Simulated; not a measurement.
## Al₆Hg: single-point calculation

The run: single-point calculation of Al₆Hg (Pm-3m, 7 atoms in the cell). Method and program: DFT PBE, scalar-relativistic, plane waves, PAW, no spin polarisation.

The structure was made by a generator, so it may or may not be a known phase. Figures and captions count atoms from 1; the log counts them from 0 in places.

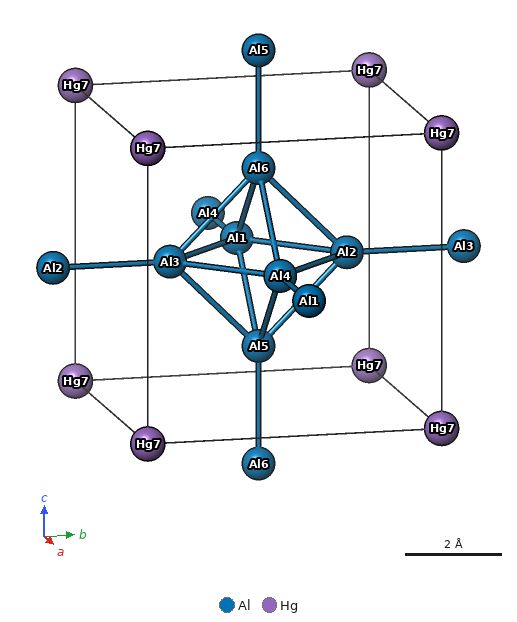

*The input geometry (ball-and-stick view of the cell of the calculation, seen slightly off an axis; bonded neighbours outside the cell are drawn too; atoms are numbered from 1 in the order of the input).*

Key numbers

```csv
quantity,value
outcome,converged
space group (tolerance 0.01 Å),Pm-3m (221)
electrons treated,38
free energy,−17034.2202 eV
Fermi energy,1.843 eV
gap on the k-point mesh,none (metallic)
pressure,−0.04 GPa
largest force (length of the vector),0.008 eV/Å
hardware,"1 thread of Intel Xeon (Granite Rapids), 64 GiB of memory available, shared host"
wall time,3.1 s
peak memory,0.49 GiB
```

Notes

Spin–orbit coupling is left out, which matters for Hg.

Input file
```yaml
crystal:
  lattice:
    - [6.3081600656, 0.0, 0.0]
    - [0.0, 6.3081600656, 0.0]
    - [0.0, 0.0, 6.3081600656]
  atoms:
    - { symbol: Al, position: [0.1989474763, 0.5, 0.5] }
    - { symbol: Al, position: [0.5, 0.8010525237, 0.5] }
    - { symbol: Al, position: [0.5, 0.1989474763, 0.5] }
    - { symbol: Al, position: [0.8010525237, 0.5, 0.5] }
    - { symbol: Al, position: [0.5, 0.5, 0.1989474763] }
    - { symbol: Al, position: [0.5, 0.5, 0.8010525237] }
    - { symbol: Hg, position: [0.0, 0.0, 0.0] }
basis:
  ecutwfc: 420
kpoints:
  mp_grid: { grid: [4, 4, 4] }
hamiltonian:
  xc: pbe
scf:
  occupations: { method: gaussian, width: 0.2 }
  lower_state_search: "off"
output:
  forces: true
  stress: true
  eigenvalues: true
```

Run as:
```bash
dft run input.yaml --threads 1 --pin off --max-ram 2048MiB --backend cpu --events-out ev --progress --plain --runs-dir out
```

Output
```
Engine: dft, x86_64-unknown-linux-gnu
Pseudopotentials: kind: paw
Pseudopotential: Al, paw, valence charge 3, recommended cutoff 420 eV (normal), Al.paw
Pseudopotential: Hg, paw, valence charge 20, recommended cutoff 420 eV (normal), Hg.paw
Functional definition: PBE
  parameter kappa = 0.804
  parameter beta = 0.06672455060314922
  exchange = pbe_x(kappa = kappa, mu = beta*pi^2/3)
  correlation = pbe_c(beta = beta)
Crystal: 7 atoms, lattice volume = 251.020 Å³
Basis set: ecut = 420 eV, 4945 PW (Γ), exchange–correlation on 90×90×90 points (8 copies of the dense FFT grid, shifted against one another)
Bands: 26, of which v1, the nominal top of the filled ones, is band 19 counted from 1 (18 counted from 0)
Symmetry: 48 space group operations
Space group: Pm-3m (ITA 221), of the structure as read, at distance tolerance 6.3e-5 Å
k-points: 10 of 64
Non-local potential: Al, projectors of the file, l = 0: 2, l = 1: 2, l = 2: 1
Non-local potential: Hg, projectors of the file, l = 0: 3, l = 1: 2, l = 2: 2, l = 3: 1
PAW form: soft (Blöchl's): semilocal exchange-correlation on the pseudo side does not see the compensation charge
PAW one-centre angular grid: Al, 110 points (default); XC on 64 Gauss nodes
PAW one-centre angular grid: Hg, 590 points (default); XC on 64 Gauss nodes
Initial density: superposition of atomic densities (neutral atoms: chi_scale 0, normalization atom), corrected by the library's trained network
Initial wavefunctions: pseudopotential atomic-orbital guess
Functional: x = pbe(κ = 0.804, μ = 0.2195149727645171), c = pbe(β = 0.06672455060314922)
SCF iter   1: F=—  HF=-17034.219362 eV  |F-HF|=—  |Δ(HF+E_count)|=         —  Δρ=2.48e-3  dr2=3.75e-2  ethr=1.77e-3  ⟨swp⟩=6.3  Hψ=1295  notcnv=0
preconditioner: auto → LDOS  [metal: Δε(μ)=0.068 eV  Ē_g=6.085 eV  σ=0.200 eV  W_gap=0.19  n_scr=26 (ndim 8)  ℏωp=12.8 eV  f_vac=0.020  D(μ)=7.63/eV (n_scr^D=56)  β→1.0]
SCF iter   2: F=—  HF=-17034.217932 eV  |F-HF|=—  |Δ(HF+E_count)|=   1.43e-3  Δρ=1.35e-3  dr2=4.31e-3  ethr=9.87e-5  ⟨swp⟩=2.3  Hψ=465  notcnv=0
SCF iter   3: F=—  HF=-17034.220068 eV  |F-HF|=—  |Δ(HF+E_count)|=   2.14e-3  Δρ=3.85e-4  dr2=4.63e-4  ethr=1.13e-5  ⟨swp⟩=2.0  Hψ=386  notcnv=0
SCF iter   4: F=—  HF=-17034.220334 eV  |F-HF|=—  |Δ(HF+E_count)|=   2.66e-4  Δρ=2.99e-4  dr2=2.33e-4  ethr=1.22e-6  ⟨swp⟩=2.0  Hψ=427  notcnv=0
SCF iter   5: F=—  HF=-17034.220269 eV  |F-HF|=—  |Δ(HF+E_count)|=   6.44e-5  Δρ=4.09e-5  dr2=8.12e-6  ethr=6.12e-7  ⟨swp⟩=2.0  Hψ=389  notcnv=0
SCF iter   6: F=—  HF=-17034.220221 eV  |F-HF|=—  |Δ(HF+E_count)|=   4.84e-5  Δρ=1.04e-5  dr2=5.39e-7  ethr=2.14e-8  ⟨swp⟩=2.0  Hψ=370  notcnv=0
SCF iter   7: F=-17034.220221 eV  HF=-17034.220221 eV  |F-HF|=4.39e-8  |Δ(HF+E_count)|=   1.48e-8  Δρ=3.19e-6  dr2=7.45e-8  ethr=2.63e-10  ⟨swp⟩=11.0  Hψ=1281  notcnv=0
SCF 1 converged in 7 iterations: F = -17034.220221 eV  dr2 = 7.45e-8
  greatest PAW one-centre occupation: 1.000 electrons in one spin orbital (limit 2), on the Hg atom at site 6 (counted from 0), in its partial waves of l = 0
SCF converged after 7 iterations
Free energy (F): -17034.220221 eV
Harris-Foulkes:  -17034.220221 eV  (|F-HF|=4.39e-8)
Internal energy: -17034.061362 eV  (E = F + TS)
E sigma→0 (E₀):  -17034.140792 eV
Entropy (-TS):   -0.158859 eV (-22.694 meV/atom)
Fermi energy:    1.843407 eV
--- Per-component energies (eV) ---
  E_band       = -634.356681
  E_kinetic    = 728.722686
  E_local      = -4710.989106  (includes V_loc(G=0)·N_el)
  E_nonlocal   = 138.527886
  E_hartree    = 2049.989293
  E_xc         = -448.467834
  E_vxc        = -421.623789  (∫ρ·V_xc dr)
  E_paw        = -12751.355631  (= ΣΔE_a)
  E_vpaw       = -468.970450  (= ΣTr[D̂ρ^β])
  E_aug_tail   = 0.000914  (compensation charges beyond the density's cutoff)
  E_ewald      = -2040.489570
  E_smearing   = -0.158859  (= −TS)
  E_closure    = 0.000000  (closes the sum)
  Σ components = -17034.220221   (vs F -17034.220221, Δ=0.00e0)
--- Forces (eV/Å), atoms counted from 1 ---
  atom   1  Al    -0.00823307     0.00000000     0.00000000
  atom   2  Al     0.00000000     0.00823307     0.00000000
  atom   3  Al    -0.00000000    -0.00823307     0.00000000
  atom   4  Al     0.00823307    -0.00000000     0.00000000
  atom   5  Al    -0.00000000    -0.00000000    -0.00823307
  atom   6  Al    -0.00000000    -0.00000000     0.00823307
  atom   7  Hg    -0.00000000    -0.00000000     0.00000000
  max |Σ_I F_I| component: 5.20e-18 eV/Å
--- Stress (GPa, compression-positive) ---
       -0.040094       0.000000       0.000000
        0.000000      -0.040094       0.000000
        0.000000       0.000000      -0.040094
  P = ⅓ Tr σ = -0.0401 GPa (-0.401 kbar)
--- Band table (eV; the first three rows and the last of 10) ---
  k-point 0: bands = ["-111.2784", "-59.7313", "-59.7313", "-59.7313", "-6.2757", "-3.1667", "-3.1667", "-3.1579", "-3.1579", "-3.1579", "-1.8461", "-1.8461", "-1.8461", "-1.6896", "-1.6896", "-1.0335", "0.4497", "2.4675", "2.4675", "2.4675", "3.9999", "3.9999", "3.9999", "4.4295", "4.4295", "4.4295"]
  k-point 1: bands = ["-111.2784", "-59.7313", "-59.7313", "-59.7313", "-6.1867", "-3.1856", "-3.1634", "-3.1629", "-3.1629", "-3.1575", "-2.9644", "-1.7856", "-1.7856", "-1.6808", "-1.1438", "-0.0288", "0.3836", "1.8717", "1.8717", "2.4867", "3.7424", "4.2774", "4.2774", "4.6455", "5.3629", "5.3629"]
  k-point 2: bands = ["-111.2784", "-59.7313", "-59.7313", "-59.7313", "-6.0829", "-3.5167", "-3.1677", "-3.1677", "-3.1601", "-3.1571", "-3.1377", "-1.7200", "-1.7200", "-1.6719", "-0.9489", "-0.1420", "1.4833", "1.4833", "1.5957", "2.5065", "3.5365", "3.7738", "4.4432", "4.4432", "5.3784", "5.3941"]
  k-point 9: bands = ["-111.2784", "-59.7313", "-59.7313", "-59.7313", "-5.6502", "-3.4273", "-3.4273", "-3.4273", "-3.1497", "-3.1497", "-3.0515", "-3.0515", "-3.0515", "-0.1973", "0.6970", "0.6970", "0.6970", "1.8236", "1.8236", "1.8236", "3.8815", "3.8815", "4.1976", "6.1690", "6.1690", "6.1690"]
```
